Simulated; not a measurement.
# NbH2: a listed cell, distorted in several ways, part 2 of 2

Aim: see how energy, forces, stress and gap of NbH2 answer to moves of single atoms, random distortions, further strains and shifts, distortions that keep the symmetry, other functionals. Nothing is relaxed unless a step says so.

DFT PBE, scalar-relativistic, plane waves, PAW. The steps go on from the part before.

**6. A distortion of lower symmetry**

The change: strain xx, yy, zz, yz, xz, xy = -1.0, -1.0, -1.0, +4.0, +4.0, -4.0 %; atoms moved by 0.15 Å root mean square, at most 0.18 Å.

File input.yaml:

```yaml
crystal:
  lattice:
    - [0.0, 2.350652265, 2.350652265]
    - [2.350652265, 0.0, 2.350652265]
    - [2.168132265, 2.168132265, 0.18252]
  atoms:
    - { symbol: Nb, position: [0.0, 0.0, 0.0] }
    - { symbol: H, position: [0.2267552011, 0.2267552011, 0.3197343966] }
    - { symbol: H, position: [0.7732447989, 0.7732447989, 0.6802656034] }
basis:
  ecutwfc: 420
kpoints:
  mp_grid: { grid: [15, 15, 16] }
hamiltonian:
  xc: pbe
scf:
  occupations: { method: gaussian, width: 0.1 }
output:
  forces: true
  stress: true
  eigenvalues: true
  populations: true
```

Started as:

```
$ dft run input.yaml --threads 1 --pin off --max-ram 1331MiB --backend cpu --events-out ev --progress --plain --runs-dir out
```

What it wrote:

```text
Warning: crystal.symmetry: narrowed to the stabiliser of the k-point mesh — unitary ops 12 → 4; excluded 8 operations that carry a point of the 15×15×16 mesh (shift [0, 0, 0]) off the mesh (the run samples exactly the mesh kpoints.mp_grid names, as under crystal.symmetry.detect: false, and its converged state has the mesh's symmetry, not the crystal's; ε∞, the Born charges and the force constants of a linear response (`dielectric:` by the response, `phonons.method: dfpt`) are averaged over those of the crystal's operations that the state keeps within a tolerance, where `mesh_tensors`, `unaveraged_element` or `gamma_mean_max_change_ev_ang2` stands beside them; a row that `dielectric.field_direction` solves alone is averaged likewise, with nothing beside; a Γ-centred mesh of equal divisions is mapped onto itself by every operation and keeps the whole group, as does a half-shifted one under kpoints.further_shifts: images)
Warning: RAYON_NUM_THREADS=1 ignored (pool sized by the plan → 1); use --threads N
[... 9 set-up lines as earlier in the session ...]
Crystal: 3 atoms, lattice volume = 22.952 Å³
Basis set: ecut = 420 eV, 465 PW (Γ), exchange–correlation on 48×48×48 points (8 copies of the dense FFT grid, shifted against one another)
Bands: 12, of which v1, the nominal top of the filled ones, is band 8 counted from 1 (7 counted from 0)
Symmetry: 4 space group operations
k-points: 968 of 3600
[... 8 set-up lines as earlier in the session ...]
SCF iter   1: F=—  HF=-4583.761612 eV  |F-HF|=—  |Δ(HF+E_count)|=         —  Δρ=4.31e-3  dr2=2.03e-3  ethr=1.77e-3  ⟨swp⟩=5.0  Hψ=65339  notcnv=0
preconditioner: auto → none  [metal: Δε(μ)=0.002 eV  Ē_g=9.015 eV  σ=0.100 eV  W_gap=0.01  n_scr=6 (ndim 8)  ℏωp=20.5 eV  f_vac=0.000  D(μ)=1.02/eV (n_scr^D=14)  sad-step TF]
SCF iter   2: F=—  HF=-4583.761447 eV  |F-HF|=—  |Δ(HF+E_count)|=   1.65e-4  Δρ=2.30e-3  dr2=6.39e-4  ethr=1.36e-5  ⟨swp⟩=1.5  Hψ=20875  notcnv=0
SCF iter   3: F=—  HF=-4583.761424 eV  |F-HF|=—  |Δ(HF+E_count)|=   2.24e-5  Δρ=1.96e-4  dr2=6.33e-6  ethr=4.26e-6  ⟨swp⟩=2.1  Hψ=18656  notcnv=0
SCF iter   4: F=—  HF=-4583.761424 eV  |F-HF|=—  |Δ(HF+E_count)|=   3.12e-7  Δρ=7.26e-5  dr2=1.08e-6  ethr=4.22e-8  ⟨swp⟩=2.6  Hψ=17470  notcnv=0
iter 5 did not close the SCF: its close was put off for the readings that it lacked (scf_convergence_deferred on its scf_iter line)
SCF iter   5: F=-4583.761424 eV  HF=-4583.761424 eV  |F-HF|=1.38e-8  |Δ(HF+E_count)|=   3.62e-7  Δρ=1.39e-5  dr2=3.41e-8  ethr=7.18e-9  ⟨swp⟩=2.7  Hψ=17501  notcnv=0
SCF iter   6: F=-4583.761424 eV  HF=-4583.761424 eV  |F-HF|=8.19e-11  |Δ(HF+E_count)|=   3.91e-9  Δρ=4.95e-6  dr2=2.65e-9  ethr=2.27e-10  ⟨swp⟩=3.0  Hψ=43181  notcnv=0
SCF 1 converged in 6 iterations: F = -4583.761424 eV  dr2 = 2.65e-9
SCF converged after 6 iterations
Free energy (F): -4583.761424 eV
Harris-Foulkes:  -4583.761424 eV  (|F-HF|=8.19e-11)
Internal energy: -4583.756354 eV  (E = F + TS)
E sigma→0 (E₀):  -4583.758889 eV
Entropy (-TS):   -0.005070 eV (-1.690 meV/atom)
Fermi energy:    15.629722 eV
--- Per-component energies (eV) ---
  E_band       = -96.717346
  E_kinetic    = 428.475370
  E_local      = -805.861610  (includes V_loc(G=0)·N_el)
  E_nonlocal   = 122.917022
  E_hartree    = 253.137486
  E_xc         = -195.895203
  E_vxc        = -239.482047  (∫ρ·V_xc dr)
  E_paw        = -3074.726311  (= ΣΔE_a)
  E_vpaw       = -109.039170  (= ΣTr[D̂ρ^β])
  E_aug_tail   = -0.002682  (compensation charges beyond the density's cutoff)
  E_ewald      = -1311.800425
  E_smearing   = -0.005070  (= −TS)
  E_closure    = 0.000000  (closes the sum)
  Σ components = -4583.761424   (vs F -4583.761424, Δ=0.00e0)
--- Forces (eV/Å), atoms counted from 1 ---
  atom   1  Nb     0.00000000     0.00000000     0.00000000
  atom   2  H     -2.13035587    -2.13035587     2.13138501
  atom   3  H      2.13035587     2.13035587    -2.13138501
  max |Σ_I F_I| component: 4.44e-16 eV/Å
--- Stress (GPa, compression-positive) ---
       20.804437      30.538047     -30.553303
       30.538047      20.804437     -30.553303
      -30.553303     -30.553303      20.850693
  P = ⅓ Tr σ = 20.8199 GPa (208.199 kbar)
--- Band table (eV; the first three rows and the last of 968) ---
  k-point 0: bands = ["-39.6557", "-15.4390", "-15.4204", "-15.4202", "4.8608", "13.7455", "13.7458", "14.6537", "14.6925", "17.2170", "17.2174", "28.4040"]
  k-point 1: bands = ["-39.6496", "-15.4814", "-15.4274", "-15.4273", "5.0238", "13.0579", "13.8527", "13.8530", "16.4707", "17.0904", "17.0908", "27.8037"]
  k-point 2: bands = ["-39.6322", "-15.6006", "-15.4473", "-15.4472", "5.4976", "11.6481", "14.1577", "14.1580", "16.7719", "16.7722", "18.4207", "26.1539"]
  k-point 967: bands = ["-39.5620", "-16.2051", "-15.5039", "-15.4689", "6.9065", "10.9078", "13.6082", "15.3905", "18.0040", "18.1595", "20.8476", "21.9230"]
--- Löwdin populations: 3 sites ---
  site symbol       q [e]
     0     Nb     12.8072
     1      H      1.0707
     2      H      1.0707
  spilling = 0.003419 (of n_electrons = 15.000000)
```

Run time: 47 s. Hardware: 1 thread of an x86-64 CPU, shared host; peak memory 0.53 GiB.

Site by site:

| atom | Löwdin electrons |
| --- | --- |
| Nb1 | 12.81 |
| H2 | 1.07 |
| H3 | 1.07 |

**7. A distortion that keeps the symmetry**

What differs from the listed cell: strain xx, yy, zz, yz, xz, xy = +1.4, +1.4, +1.4, +0.0, +0.0, +0.0 %.

File input.yaml:

```yaml
crystal:
  lattice:
    - [0.0, 2.31257403, 2.31257403]
    - [2.31257403, 0.0, 2.31257403]
    - [2.31257403, 2.31257403, 0.0]
  atoms:
    - { symbol: Nb, position: [0.0, 0.0, 0.0] }
    - { symbol: H, position: [0.25, 0.25, 0.25] }
    - { symbol: H, position: [0.75, 0.75, 0.75] }
basis:
  ecutwfc: 420
kpoints:
  mp_grid: { grid: [16, 16, 16] }
hamiltonian:
  xc: pbe
scf:
  occupations: { method: gaussian, width: 0.1 }
output:
  forces: true
  stress: true
  eigenvalues: true
```

Started as:

```
$ dft run input.yaml --threads 1 --pin off --max-ram 1331MiB --backend cpu --events-out ev --progress --plain --runs-dir out
```

What it wrote:

```text
Warning: RAYON_NUM_THREADS=1 ignored (pool sized by the plan → 1); use --threads N
[... 9 set-up lines as earlier in the session ...]
Crystal: 3 atoms, lattice volume = 24.735 Å³
Basis set: ecut = 420 eV, 531 PW (Γ), exchange–correlation on 48×48×48 points (8 copies of the dense FFT grid, shifted against one another)
Bands: 12, of which v1, the nominal top of the filled ones, is band 8 counted from 1 (7 counted from 0)
[... 1 set-up line as earlier in the session ...]
Space group: Fm-3m (ITA 225), of the structure as read, at distance tolerance 2.9e-5 Å
k-points: 145 of 4096
[... 8 set-up lines as earlier in the session ...]
SCF iter   1: F=—  HF=-4584.740762 eV  |F-HF|=—  |Δ(HF+E_count)|=         —  Δρ=2.15e-3  dr2=7.28e-4  ethr=1.77e-3  ⟨swp⟩=5.0  Hψ=9492  notcnv=0
preconditioner: auto → none  [metal: Δε(μ)=0.019 eV  Ē_g=8.453 eV  σ=0.100 eV  W_gap=0.11  n_scr=8 (ndim 8)  ℏωp=19.8 eV  f_vac=0.000  D(μ)=0.97/eV (n_scr^D=8)  sad-step TF]
SCF iter   2: F=—  HF=-4584.741405 eV  |F-HF|=—  |Δ(HF+E_count)|=   6.43e-4  Δρ=1.18e-3  dr2=2.64e-4  ethr=4.86e-6  ⟨swp⟩=2.2  Hψ=3472  notcnv=0
SCF iter   3: F=—  HF=-4584.741612 eV  |F-HF|=—  |Δ(HF+E_count)|=   2.07e-4  Δρ=1.48e-4  dr2=3.66e-6  ethr=1.76e-6  ⟨swp⟩=2.2  Hψ=2196  notcnv=0
SCF iter   4: F=—  HF=-4584.741611 eV  |F-HF|=—  |Δ(HF+E_count)|=   7.01e-7  Δρ=5.24e-5  dr2=4.03e-7  ethr=2.44e-8  ⟨swp⟩=2.0  Hψ=2215  notcnv=0
iter 5 did not close the SCF: its close was put off for the readings that it lacked (scf_convergence_deferred on its scf_iter line)
SCF iter   5: F=-4584.741611 eV  HF=-4584.741611 eV  |F-HF|=1.48e-8  |Δ(HF+E_count)|=   1.40e-7  Δρ=1.67e-5  dr2=6.93e-8  ethr=2.69e-9  ⟨swp⟩=2.0  Hψ=2805  notcnv=0
SCF iter   6: F=-4584.741611 eV  HF=-4584.741611 eV  |F-HF|=8.71e-10  |Δ(HF+E_count)|=   9.58e-9  Δρ=7.00e-6  dr2=1.16e-8  ethr=4.62e-10  ⟨swp⟩=2.9  Hψ=5972  notcnv=0
SCF 1 converged in 6 iterations: F = -4584.741611 eV  dr2 = 1.16e-8
SCF converged after 6 iterations
Free energy (F): -4584.741611 eV
Harris-Foulkes:  -4584.741611 eV  (|F-HF|=8.71e-10)
Internal energy: -4584.736742 eV  (E = F + TS)
E sigma→0 (E₀):  -4584.739177 eV
Entropy (-TS):   -0.004870 eV (-1.623 meV/atom)
Fermi energy:    14.461752 eV
--- Per-component energies (eV) ---
  E_band       = -114.594951
  E_kinetic    = 421.260435
  E_local      = -829.914188  (includes V_loc(G=0)·N_el)
  E_nonlocal   = 122.312697
  E_hartree    = 258.319698
  E_xc         = -193.746870
  E_vxc        = -236.626893  (∫ρ·V_xc dr)
  E_paw        = -3074.213324  (= ΣΔE_a)
  E_vpaw       = -108.260685  (= ΣTr[D̂ρ^β])
  E_aug_tail   = -0.002411  (compensation charges beyond the density's cutoff)
  E_ewald      = -1288.752779
  E_smearing   = -0.004870  (= −TS)
  E_closure    = 0.000000  (closes the sum)
  Σ components = -4584.741611   (vs F -4584.741611, Δ=0.00e0)
--- Forces (eV/Å), atoms counted from 1 ---
  atom   1  Nb    -0.00000000     0.00000000    -0.00000000
  atom   2  H      0.00000000    -0.00000000    -0.00000000
  atom   3  H      0.00000000    -0.00000000     0.00000000
  max |Σ_I F_I| component: 8.67e-19 eV/Å
--- Stress (GPa, compression-positive) ---
       -6.986796      -0.000000       0.000000
       -0.000000      -6.986796       0.000000
       -0.000000       0.000000      -6.986796
  P = ⅓ Tr σ = -6.9868 GPa (-69.868 kbar)
--- Band table (eV; the first three rows and the last of 145) ---
  k-point 0: bands = ["-41.0242", "-16.8319", "-16.8319", "-16.8319", "3.9760", "13.1647", "13.1647", "13.1647", "13.2642", "15.6214", "15.6214", "26.3811"]
  k-point 1: bands = ["-41.0215", "-16.8553", "-16.8348", "-16.8348", "4.0778", "12.0276", "13.2170", "13.2170", "14.5254", "15.5788", "15.5788", "25.4483"]
  k-point 2: bands = ["-41.0139", "-16.9215", "-16.8430", "-16.8430", "4.3708", "10.9997", "13.3536", "13.3536", "15.4862", "15.4862", "15.9077", "24.2702"]
  k-point 144: bands = ["-40.9306", "-17.2204", "-17.2204", "-17.0346", "8.1417", "8.1417", "11.4437", "14.7568", "17.1321", "19.0225", "19.0225", "20.5711"]
```

Run time: 6.5 s. Hardware: 1 thread of an x86-64 CPU, shared host; peak memory 0.34 GiB.

**8. A change within a subgroup**

The change: strain xx, yy, zz, yz, xz, xy = +3.5, +3.5, +3.5, -1.0, -1.0, -1.0 %; atoms moved by 0.10 Å root mean square, at most 0.12 Å.

File input.yaml:

```yaml
crystal:
  lattice:
    - [-0.04563, 2.33739675, 2.33739675]
    - [2.33739675, -0.04563, 2.33739675]
    - [2.33739675, 2.33739675, -0.04563]
  atoms:
    - { symbol: Nb, position: [0.0, 0.0, 0.0] }
    - { symbol: H, position: [0.2654965326, 0.2654965326, 0.2654965326] }
    - { symbol: H, position: [0.7345034674, 0.7345034674, 0.7345034674] }
basis:
  ecutwfc: 420
kpoints:
  mp_grid: { grid: [15, 15, 15] }
hamiltonian:
  xc: pbe
scf:
  occupations: { method: gaussian, width: 0.1 }
output:
  forces: true
  stress: true
  eigenvalues: true
```

Started as:

```
$ dft run input.yaml --threads 1 --pin off --max-ram 1331MiB --backend cpu --events-out ev --progress --plain --runs-dir out
```

What it wrote:

```text
Warning: RAYON_NUM_THREADS=1 ignored (pool sized by the plan → 1); use --threads N
[... 9 set-up lines as earlier in the session ...]
Crystal: 3 atoms, lattice volume = 26.288 Å³
Basis set: ecut = 420 eV, 531 PW (Γ), exchange–correlation on 48×48×48 points (8 copies of the dense FFT grid, shifted against one another)
Bands: 12, of which v1, the nominal top of the filled ones, is band 8 counted from 1 (7 counted from 0)
Symmetry: 12 space group operations
Space group: R-3m (ITA 166), of the structure as read, at distance tolerance 3.0e-5 Å
k-points: 344 of 3375
[... 8 set-up lines as earlier in the session ...]
SCF iter   1: F=—  HF=-4584.582875 eV  |F-HF|=—  |Δ(HF+E_count)|=         —  Δρ=2.36e-3  dr2=7.83e-4  ethr=1.77e-3  ⟨swp⟩=5.0  Hψ=22417  notcnv=0
preconditioner: auto → none  [metal: Δε(μ)=0.005 eV  Ē_g=7.987 eV  σ=0.100 eV  W_gap=0.03  n_scr=8 (ndim 8)  ℏωp=19.2 eV  f_vac=0.000  D(μ)=1.09/eV (n_scr^D=14)  sad-step TF]
SCF iter   2: F=—  HF=-4584.583568 eV  |F-HF|=—  |Δ(HF+E_count)|=   6.93e-4  Δρ=1.29e-3  dr2=2.59e-4  ethr=5.22e-6  ⟨swp⟩=2.3  Hψ=8298  notcnv=0
SCF iter   3: F=—  HF=-4584.583812 eV  |F-HF|=—  |Δ(HF+E_count)|=   2.44e-4  Δρ=1.52e-4  dr2=3.25e-6  ethr=1.73e-6  ⟨swp⟩=2.2  Hψ=5233  notcnv=0
SCF iter   4: F=—  HF=-4584.583812 eV  |F-HF|=—  |Δ(HF+E_count)|=   1.02e-7  Δρ=3.02e-5  dr2=7.86e-8  ethr=2.17e-8  ⟨swp⟩=2.4  Hψ=6356  notcnv=0
iter 5 did not close the SCF: its close was put off for the readings that it lacked (scf_convergence_deferred on its scf_iter line)
SCF iter   5: F=-4584.583812 eV  HF=-4584.583812 eV  |F-HF|=2.59e-8  |Δ(HF+E_count)|=   2.34e-7  Δρ=1.00e-5  dr2=3.23e-8  ethr=5.24e-10  ⟨swp⟩=2.3  Hψ=5736  notcnv=0
SCF iter   6: F=-4584.583812 eV  HF=-4584.583812 eV  |F-HF|=1.54e-10  |Δ(HF+E_count)|=   1.17e-8  Δρ=2.57e-6  dr2=7.61e-10  ethr=2.15e-10  ⟨swp⟩=2.6  Hψ=14182  notcnv=0
SCF 1 converged in 6 iterations: F = -4584.583812 eV  dr2 = 7.61e-10
SCF converged after 6 iterations
Free energy (F): -4584.583812 eV
Harris-Foulkes:  -4584.583812 eV  (|F-HF|=1.54e-10)
Internal energy: -4584.578377 eV  (E = F + TS)
E sigma→0 (E₀):  -4584.581094 eV
Entropy (-TS):   -0.005435 eV (-1.812 meV/atom)
Fermi energy:    13.435974 eV
--- Per-component energies (eV) ---
  E_band       = -129.060004
  E_kinetic    = 418.354180
  E_local      = -864.673654  (includes V_loc(G=0)·N_el)
  E_nonlocal   = 122.278895
  E_hartree    = 269.085744
  E_xc         = -192.630154
  E_vxc        = -235.129614  (∫ρ·V_xc dr)
  E_paw        = -3074.089082  (= ΣΔE_a)
  E_vpaw       = -108.058724  (= ΣTr[D̂ρ^β])
  E_aug_tail   = -0.002316  (compensation charges beyond the density's cutoff)
  E_ewald      = -1262.901991
  E_smearing   = -0.005435  (= −TS)
  E_closure    = -0.000000  (closes the sum)
  Σ components = -4584.583812   (vs F -4584.583812, Δ=0.00e0)
--- Forces (eV/Å), atoms counted from 1 ---
  atom   1  Nb     0.00000000    -0.00000000    -0.00000000
  atom   2  H     -0.22247045    -0.22247045    -0.22247045
  atom   3  H      0.22247045     0.22247045     0.22247045
  max |Σ_I F_I| component: 2.78e-17 eV/Å
--- Stress (GPa, compression-positive) ---
      -14.813336      -0.350051      -0.350051
       -0.350051     -14.813336      -0.350051
       -0.350051      -0.350051     -14.813336
  P = ⅓ Tr σ = -14.8133 GPa (-148.133 kbar)
--- Band table (eV; the first three rows and the last of 344) ---
  k-point 0: bands = ["-42.1185", "-17.9817", "-17.9817", "-17.9149", "3.2869", "12.1181", "12.1181", "12.4049", "12.4711", "14.4955", "14.4955", "25.1128"]
  k-point 1: bands = ["-42.1163", "-18.0007", "-17.9840", "-17.9196", "3.3962", "11.0682", "12.1728", "12.4888", "13.6094", "14.4506", "14.4723", "24.2019"]
  k-point 2: bands = ["-42.1100", "-18.0569", "-17.9905", "-17.9301", "3.7112", "10.0349", "12.3155", "12.6228", "14.3460", "14.3536", "15.0794", "23.0308"]
  k-point 343: bands = ["-42.0597", "-18.3890", "-18.0659", "-18.0541", "5.3383", "9.1086", "12.1037", "12.3211", "15.6789", "15.8493", "17.8187", "18.7358"]
```

It took 12 s on 1 thread of an x86-64 CPU, shared host; peak memory 0.4 GiB.

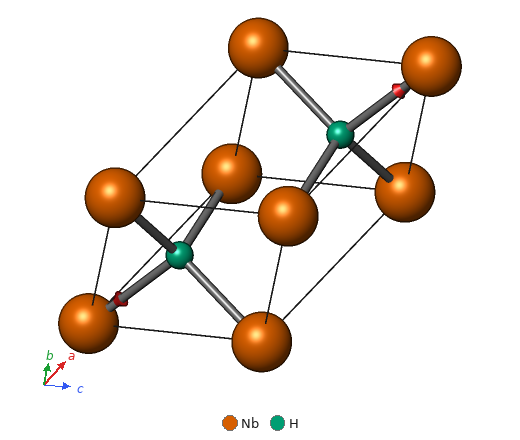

The distorted cell with the forces as red arrows; the longest stands for 0.39 eV/Å.

**9. A distortion that keeps the symmetry**

The change: strain xx, yy, zz, yz, xz, xy = -2.6, -2.6, -2.6, +0.0, +0.0, +0.0 %.

File input.yaml:

```yaml
crystal:
  lattice:
    - [0.0, 2.22250041, 2.22250041]
    - [2.22250041, 0.0, 2.22250041]
    - [2.22250041, 2.22250041, 0.0]
  atoms:
    - { symbol: Nb, position: [0.0, 0.0, 0.0] }
    - { symbol: H, position: [0.25, 0.25, 0.25] }
    - { symbol: H, position: [0.75, 0.75, 0.75] }
basis:
  ecutwfc: 420
kpoints:
  mp_grid: { grid: [16, 16, 16] }
hamiltonian:
  xc: pbe
scf:
  occupations: { method: gaussian, width: 0.1 }
output:
  forces: true
  stress: true
  eigenvalues: true
```

Started as:

```
$ dft run input.yaml --threads 1 --pin off --max-ram 1331MiB --backend cpu --events-out ev --progress --plain --runs-dir out
```

What it wrote:

```text
Warning: RAYON_NUM_THREADS=1 ignored (pool sized by the plan → 1); use --threads N
[... 9 set-up lines as earlier in the session ...]
Crystal: 3 atoms, lattice volume = 21.956 Å³
Basis set: ecut = 420 eV, 411 PW (Γ), exchange–correlation on 48×48×48 points (8 copies of the dense FFT grid, shifted against one another)
Bands: 12, of which v1, the nominal top of the filled ones, is band 8 counted from 1 (7 counted from 0)
[... 1 set-up line as earlier in the session ...]
Space group: Fm-3m (ITA 225), of the structure as read, at distance tolerance 2.8e-5 Å
k-points: 145 of 4096
[... 8 set-up lines as earlier in the session ...]
SCF iter   1: F=—  HF=-4584.682753 eV  |F-HF|=—  |Δ(HF+E_count)|=         —  Δρ=2.38e-3  dr2=1.03e-3  ethr=1.77e-3  ⟨swp⟩=5.0  Hψ=9524  notcnv=0
preconditioner: auto → none  [metal: Δε(μ)=0.015 eV  Ē_g=9.361 eV  σ=0.100 eV  W_gap=0.08  n_scr=8 (ndim 8)  ℏωp=21.0 eV  f_vac=0.000  D(μ)=0.80/eV (n_scr^D=8)  sad-step TF]
SCF iter   2: F=—  HF=-4584.683143 eV  |F-HF|=—  |Δ(HF+E_count)|=   3.89e-4  Δρ=1.19e-3  dr2=2.34e-4  ethr=6.85e-6  ⟨swp⟩=1.6  Hψ=3155  notcnv=0
SCF iter   3: F=—  HF=-4584.683346 eV  |F-HF|=—  |Δ(HF+E_count)|=   2.03e-4  Δρ=1.90e-4  dr2=2.80e-6  ethr=1.56e-6  ⟨swp⟩=2.3  Hψ=2421  notcnv=0
SCF iter   4: F=—  HF=-4584.683346 eV  |F-HF|=—  |Δ(HF+E_count)|=   6.75e-7  Δρ=8.00e-5  dr2=8.51e-7  ethr=1.87e-8  ⟨swp⟩=2.0  Hψ=2791  notcnv=0
iter 5 did not close the SCF: its close was put off for the readings that it lacked (scf_convergence_deferred on its scf_iter line)
SCF iter   5: F=-4584.683346 eV  HF=-4584.683346 eV  |F-HF|=4.98e-9  |Δ(HF+E_count)|=   3.75e-7  Δρ=1.14e-5  dr2=1.05e-8  ethr=5.67e-9  ⟨swp⟩=2.0  Hψ=2698  notcnv=0
SCF iter   6: F=-4584.683346 eV  HF=-4584.683346 eV  |F-HF|=3.64e-11  |Δ(HF+E_count)|=   6.23e-9  Δρ=1.40e-6  dr2=1.48e-10  ethr=6.97e-11  ⟨swp⟩=2.4  Hψ=5765  notcnv=0
SCF 1 converged in 6 iterations: F = -4584.683346 eV  dr2 = 1.48e-10
SCF converged after 6 iterations
Free energy (F): -4584.683346 eV
Harris-Foulkes:  -4584.683346 eV  (|F-HF|=3.64e-11)
Internal energy: -4584.679358 eV  (E = F + TS)
E sigma→0 (E₀):  -4584.681352 eV
Entropy (-TS):   -0.003988 eV (-1.329 meV/atom)
Fermi energy:    16.606526 eV
--- Per-component energies (eV) ---
  E_band       = -83.936209
  E_kinetic    = 427.885566
  E_local      = -761.190817  (includes V_loc(G=0)·N_el)
  E_nonlocal   = 122.581021
  E_hartree    = 237.681055
  E_xc         = -196.085785
  E_vxc        = -239.761544  (∫ρ·V_xc dr)
  E_paw        = -3074.564520  (= ΣΔE_a)
  E_vpaw       = -108.809969  (= ΣTr[D̂ρ^β])
  E_aug_tail   = -0.002457  (compensation charges beyond the density's cutoff)
  E_ewald      = -1340.983423
  E_smearing   = -0.003988  (= −TS)
  E_closure    = 0.000000  (closes the sum)
  Σ components = -4584.683346   (vs F -4584.683346, Δ=0.00e0)
--- Forces (eV/Å), atoms counted from 1 ---
  atom   1  Nb    -0.00000000    -0.00000000    -0.00000000
  atom   2  H     -0.00000000    -0.00000000     0.00000000
  atom   3  H     -0.00000000    -0.00000000    -0.00000000
  max |Σ_I F_I| component: 1.16e-18 eV/Å
--- Stress (GPa, compression-positive) ---
       15.976024       0.000000      -0.000000
        0.000000      15.976024       0.000000
        0.000000       0.000000      15.976024
  P = ⅓ Tr σ = 15.9760 GPa (159.760 kbar)
--- Band table (eV; the first three rows and the last of 145) ---
  k-point 0: bands = ["-38.7359", "-14.4461", "-14.4461", "-14.4461", "5.4663", "15.1098", "15.1098", "15.1098", "15.2294", "17.9903", "17.9903", "29.2429"]
  k-point 1: bands = ["-38.7313", "-14.4825", "-14.4504", "-14.4504", "5.5839", "13.8583", "15.1703", "15.1703", "16.6258", "17.9358", "17.9358", "28.1042"]
  k-point 2: bands = ["-38.7184", "-14.5851", "-14.4625", "-14.4625", "5.9197", "12.7345", "15.3281", "15.3281", "17.8172", "17.8172", "18.1677", "26.8060"]
  k-point 144: bands = ["-38.5752", "-15.0383", "-15.0383", "-14.7519", "9.8438", "9.8438", "13.1267", "16.9598", "19.8139", "21.9633", "21.9633", "23.7803"]
```

Run time: 5.3 s. Hardware: 1 thread of an x86-64 CPU, shared host; peak memory 0.34 GiB.

**10. All points side by side**

What follows sums up all 2 parts.

| step | case | energy (meV/atom) | pressure (GPa) | largest force (eV/Å) | gap on the mesh (eV) |
| --- | --- | --- | --- | --- | --- |
| 2 | a random distortion, cell strained | +0.0 | 7.6 | 0.38 | 0.00 |
| 3 | another functional, on a distorted cell: LDA | n/a | -21.9 | 0.00 | 0.00 |
| 4 | a single atom displaced | -17.5 | -0.3 | 0.23 | 0.00 |
| 5 | one atom moved | -17.5 | -0.3 | 0.23 | 0.00 |
| 6 | a distortion of lower symmetry | +315.5* | 20.8 | 3.69 | 0.00 |
| 7 | a distortion that keeps the symmetry | -11.2* | -7.0 | 0.00 | 0.00 |
| 8 | a change within a subgroup | +41.5* | -14.8 | 0.39 | 0.00 |
| 9 | a distortion that keeps the symmetry | +8.1* | 16.0 | 0.00 | 0.00 |

Energies are counted from step 2, with the smearing taken to zero; a star marks another k mesh, which can shift energies by itself, so starred rows don't rank against the others. Other atoms or functionals have another zero of energy (n/a). A gap of 0.00 means none on the mesh at this level.

Among the distorted cells of the listed formula and level the largest force, 3.69 eV/Å, comes in step 6, shared by 2 atoms. The distorted cells of the listed formula and level show no gap on the mesh.
